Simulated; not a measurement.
**Run report: Sb₂Au, single-point calculation**

System: Sb₂Au (Fm-3m, 3 atoms in the cell).
Method: DFT PBE, scalar-relativistic, plane waves, PAW, no spin polarisation.

The structure derives from an entry of the Crystallography Open Database. It belongs to a series of runs on one base structure; here: bands on a fine mesh, Fermi surface. Figures and captions count atoms from 1; the log counts them from 0 in places.

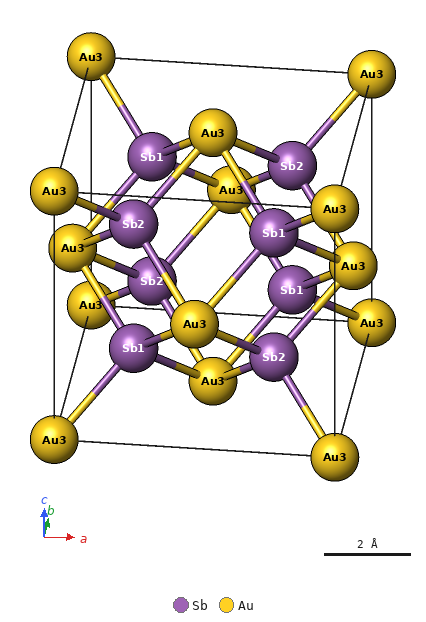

The structure as given in the input (ball-and-stick view of the cell 4 times as large as that of the calculation, set on its symmetry axes, seen at an oblique angle; atoms are numbered from 1 in the order of the input). An atom can appear more than once, as a periodic image. Near neighbours in the periodic cell (some may lie outside the picture): Sb has 4 Au at 2.88 Å; Au has 8 Sb at 2.88 Å.

**Input file**
```yaml
crystal:
  lattice:
    - [0.0, 3.3280001941, 3.3280001941]
    - [3.3280001941, 0.0, 3.3280001941]
    - [3.3280001941, 3.3280001941, 0.0]
  atoms:
    - { symbol: Sb, position: [0.25, 0.25, 0.25] }
    - { symbol: Sb, position: [0.75, 0.75, 0.75] }
    - { symbol: Au, position: [0.0, 0.0, 0.0] }
basis:
  ecutwfc: 420
  ecutrho_ratio: 4
kpoints:
  mp_grid: { grid: [10, 10, 10] }
hamiltonian:
  xc: pbe
scf:
  occupations: { method: gaussian, width: 0.05 }
output:
  forces: true
  stress: true
  eigenvalues: true
  eigenstates:
    nscf_kmesh: { grid: [16, 16, 16] }
    de_dk: true
    e_range: [-2.5, 2.5]
  write_density: true
  write_potential: true
  elf: true
  volumetric_format: npy
```

Hardware: 4 threads of Arm Neoverse V2, 24 GiB of memory available, shared host.

Run as:
```bash
dft run input.yaml --threads 4 --pin off --max-ram 9216MiB --backend cpu --events-out ev --progress --plain --runs-dir out
```

**Output**
```
Engine: dft, aarch64-unknown-linux-gnu
Pseudopotentials: kind: paw
Pseudopotential: Sb, paw, valence charge 15, recommended cutoff 420 eV (normal), Sb.paw
Pseudopotential: Au, paw, valence charge 19, recommended cutoff 420 eV (normal), Au.paw
Functional definition: PBE
  parameter kappa = 0.804
  parameter beta = 0.06672455060314922
  exchange = pbe_x(kappa = kappa, mu = beta*pi^2/3)
  correlation = pbe_c(beta = beta)
Crystal: 3 atoms, lattice volume = 73.719 Å³
Basis set: ecut = 420 eV, 1459 PW (Γ), exchange–correlation on 64×64×64 points (8 copies of the dense FFT grid, shifted against one another)
Bands: 30, of which v1, the nominal top of the filled ones, is band 25 counted from 1 (24 counted from 0)
Symmetry: 48 space group operations
Space group: Fm-3m (ITA 225), of the structure as read, at distance tolerance 4.2e-5 Å
k-points: 47 of 1000
Non-local potential: Sb, projectors of the file, l = 0: 2, l = 1: 2, l = 2: 2, l = 3: 2
Non-local potential: Au, projectors of the file, l = 0: 3, l = 1: 2, l = 2: 2, l = 3: 1
PAW form: soft (Blöchl's): semilocal exchange-correlation on the pseudo side does not see the compensation charge
PAW one-centre angular grid: Sb, 590 points (default); XC on 64 Gauss nodes
PAW one-centre angular grid: Au, 590 points (default); XC on 64 Gauss nodes
Initial density: superposition of atomic densities (neutral atoms: chi_scale 0, normalization atom), corrected by the library's trained network
Initial wavefunctions: pseudopotential atomic-orbital guess
Functional: x = pbe(κ = 0.804, μ = 0.2195149727645171), c = pbe(β = 0.06672455060314922)
SCF iter   1: F=—  HF=-26117.923811 eV  |F-HF|=—  |Δ(HF+E_count)|=         —  Δρ=3.06e-3  dr2=1.00e-2  ethr=1.77e-3  ⟨swp⟩=6.9  Hψ=6175  notcnv=0
preconditioner: auto → LDOS  [metal: Δε(μ)=0.041 eV  Ē_g=8.952 eV  σ=0.050 eV  W_gap=0.42  n_scr=14 (ndim 8)  ℏωp=19.8 eV  f_vac=0.038  D(μ)=2.14/eV (n_scr^D=14)  β→1.0]
SCF iter   2: F=—  HF=-26117.922589 eV  |F-HF|=—  |Δ(HF+E_count)|=   1.22e-3  Δρ=1.03e-3  dr2=4.17e-4  ethr=2.05e-5  ⟨swp⟩=2.9  Hψ=3044  notcnv=0  defer=44
SCF iter   3: F=—  HF=-26117.922613 eV  |F-HF|=—  |Δ(HF+E_count)|=   2.43e-5  Δρ=4.74e-4  dr2=1.73e-4  ethr=8.50e-7  ⟨swp⟩=2.0  Hψ=2500  notcnv=0  defer=44
SCF iter   4: F=—  HF=-26117.922555 eV  |F-HF|=—  |Δ(HF+E_count)|=   5.82e-5  Δρ=5.64e-5  dr2=2.91e-6  ethr=3.54e-7  ⟨swp⟩=2.0  Hψ=2311  notcnv=0  defer=44
SCF iter   5: F=—  HF=-26117.922550 eV  |F-HF|=—  |Δ(HF+E_count)|=   4.88e-6  Δρ=1.09e-5  dr2=6.26e-8  ethr=5.94e-9  ⟨swp⟩=2.0  Hψ=1842  notcnv=0  defer=44
SCF iter   6: F=—  HF=-26117.922550 eV  |F-HF|=—  |Δ(HF+E_count)|=   1.61e-8  Δρ=6.31e-6  dr2=2.54e-8  ethr=1.28e-10  ⟨swp⟩=2.0  Hψ=2503  notcnv=0  defer=44
SCF iter   7: F=—  HF=-26117.922550 eV  |F-HF|=—  |Δ(HF+E_count)|=   9.01e-9  Δρ=6.86e-7  dr2=3.25e-10  ethr=5.17e-11  ⟨swp⟩=2.0  Hψ=2451  notcnv=0  defer=44
SCF iter   8: F=-26117.922550 eV  HF=-26117.922550 eV  |F-HF|=7.28e-12  |Δ(HF+E_count)|=  1.06e-10  Δρ=1.29e-7  dr2=7.29e-12  ethr=1.00e-12  ⟨swp⟩=8.5  Hψ=7859  notcnv=0
SCF 1 converged in 8 iterations: F = -26117.922550 eV  dr2 = 7.29e-12
  greatest PAW one-centre occupation: 1.000 electrons in one spin orbital (limit 2), on the Au atom at site 2 (counted from 0), in its partial waves of l = 0
NSCF: frozen V_eff on 145 k-points
SCF converged after 8 iterations
Free energy (F): -26117.922550 eV
Harris-Foulkes:  -26117.922550 eV  (|F-HF|=7.28e-12)
Internal energy: -26117.919957 eV  (E = F + TS)
E sigma→0 (E₀):  -26117.921254 eV
Entropy (-TS):   -0.002594 eV (-0.865 meV/atom)
Fermi energy:    13.719570 eV
--- Per-component energies (eV) ---
  E_band       = -603.165415
  E_kinetic    = 1021.429746
  E_local      = -5459.486140  (includes V_loc(G=0)·N_el)
  E_nonlocal   = 795.624546
  E_hartree    = 2427.892713
  E_xc         = -507.355100
  E_vxc        = -470.920247  (∫ρ·V_xc dr)
  E_paw        = -18854.554565  (= ΣΔE_a)
  E_vpaw       = -1345.600266  (= ΣTr[D̂ρ^β])
  E_aug_tail   = 0.001404  (compensation charges beyond the density's cutoff)
  E_ewald      = -5541.472562
  E_smearing   = -0.002594  (= −TS)
  E_closure    = 0.000000  (closes the sum)
  Σ components = -26117.922550   (vs F -26117.922550, Δ=0.00e0)
--- Forces (eV/Å), atoms counted from 1 ---
  atom   1  Sb     0.00000000     0.00000000     0.00000000
  atom   2  Sb    -0.00000000     0.00000000     0.00000000
  atom   3  Au    -0.00000000     0.00000000    -0.00000000
  max |Σ_I F_I| component: 3.24e-17 eV/Å
--- Stress (GPa, compression-positive) ---
        9.152513       0.000000      -0.000000
        0.000000       9.152513      -0.000000
       -0.000000      -0.000000       9.152513
  P = ⅓ Tr σ = 9.1525 GPa (91.525 kbar)
--- Band table (eV; the first three rows and the last of 47) ---
  k-point 0: bands = ["-93.0830", "-44.5172", "-44.5172", "-44.5172", "-15.9854", "-15.9854", "-15.9458", "-15.9458", "-15.9458", "-15.9008", "-15.9008", "-15.9008", "-15.8584", "-15.8584", "0.6821", "6.9189", "7.0503", "7.0503", "7.0503", "8.3442", "8.3442", "13.4313", "13.4313", "13.4313", "14.2653", "14.2653", "14.2653", "15.3131", "16.3023", "16.3023"]
  k-point 1: bands = ["-93.0830", "-44.5172", "-44.5172", "-44.5172", "-15.9823", "-15.9823", "-15.9450", "-15.9446", "-15.9446", "-15.9018", "-15.9018", "-15.9017", "-15.8616", "-15.8616", "0.7823", "6.1039", "7.0898", "7.0898", "7.8896", "8.3298", "8.3298", "12.3857", "13.1186", "13.1186", "14.0288", "14.3156", "14.3156", "15.8470", "16.5457", "16.5457"]
  k-point 2: bands = ["-93.0830", "-44.5172", "-44.5172", "-44.5172", "-15.9733", "-15.9733", "-15.9426", "-15.9413", "-15.9413", "-15.9049", "-15.9049", "-15.9044", "-15.8706", "-15.8706", "1.0771", "5.2880", "7.1933", "7.1933", "8.3025", "8.3025", "8.6611", "11.0440", "12.5324", "12.5324", "13.6124", "14.2443", "14.2443", "16.1023", "17.2360", "17.2360"]
  k-point 46: bands = ["-93.0830", "-44.5173", "-44.5173", "-44.5172", "-15.9632", "-15.9511", "-15.9420", "-15.9320", "-15.9220", "-15.9220", "-15.9141", "-15.9062", "-15.8939", "-15.8801", "3.3074", "3.6301", "6.4113", "7.3859", "8.0451", "8.1939", "8.4035", "8.4781", "9.6327", "12.2061", "14.0367", "15.5112", "17.0077", "17.8946", "18.1365", "21.1527"]
--- Fermi surface from the table of eigenstates, both spin states counted (twice the sheets' area in a run without spin) ---
  How far the three rows differ hints at the mesh's error and does not bound it.
  reading                E - E_F (eV)   area (Å⁻²)  resistivity times mean free path along x, y, z (Ω·m²), under one mean free path over the surface
  by tetrahedra                0.0080       23.458  1.3033e-15  1.3033e-15  1.3033e-15
  by the states' slopes  not read: the table lacks a row of a band that the level cuts (widen output.eigenstates.e_range, raise output.eigenstates.top_band)
  on every second point        0.0214       25.166  1.2148e-15  1.2148e-15  1.2148e-15
```

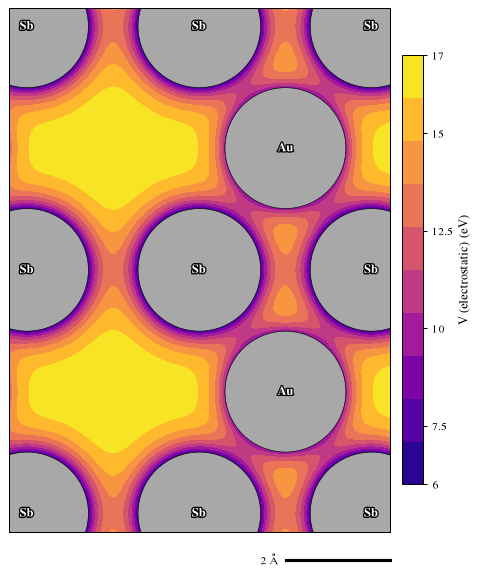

Electrostatic potential energy of an electron on the (110) plane of the conventional cell. Grey discs, where drawn, cover atomic cores. Outside the cores the potential energy rises away from the atoms and is highest about 2.9 Å from the nearest atoms; outside the discs it spans about 10 eV, and its zero is arbitrary. In a PAW calculation such maps are meaningful between the atoms, not at the nuclei.

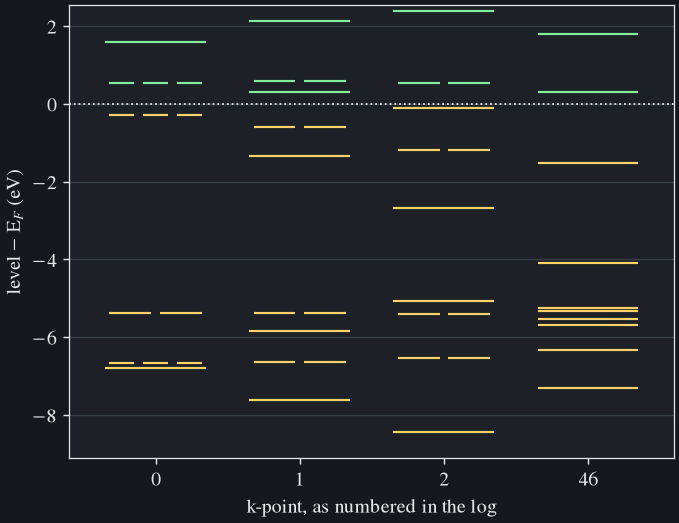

Kohn–Sham levels near the Fermi level (dotted) at the few k-points that the log prints; levels within 0.02 eV of each other stand side by side. The system is metallic on the full mesh.

**Key numbers**

| quantity | value |
| --- | --- |
| outcome | converged |
| space group (tolerance 0.01 Å) | Fm-3m (225) |
| electrons treated | 49 |
| free energy | −26117.9226 eV |
| Fermi energy | 13.720 eV |
| gap on the k-point mesh | none (metallic) |
| pressure | 9.15 GPa |
| largest force (length of the vector) | under 0.001 eV/Å |
| wall time | 5.1 s (CPU time 19 s) |
| peak memory | 0.47 GiB |

**Remarks**

Spin–orbit coupling is left out, which matters for Au. The cell is under a pressure of 9.2 GPa at this level, so it is not at its equilibrium volume.
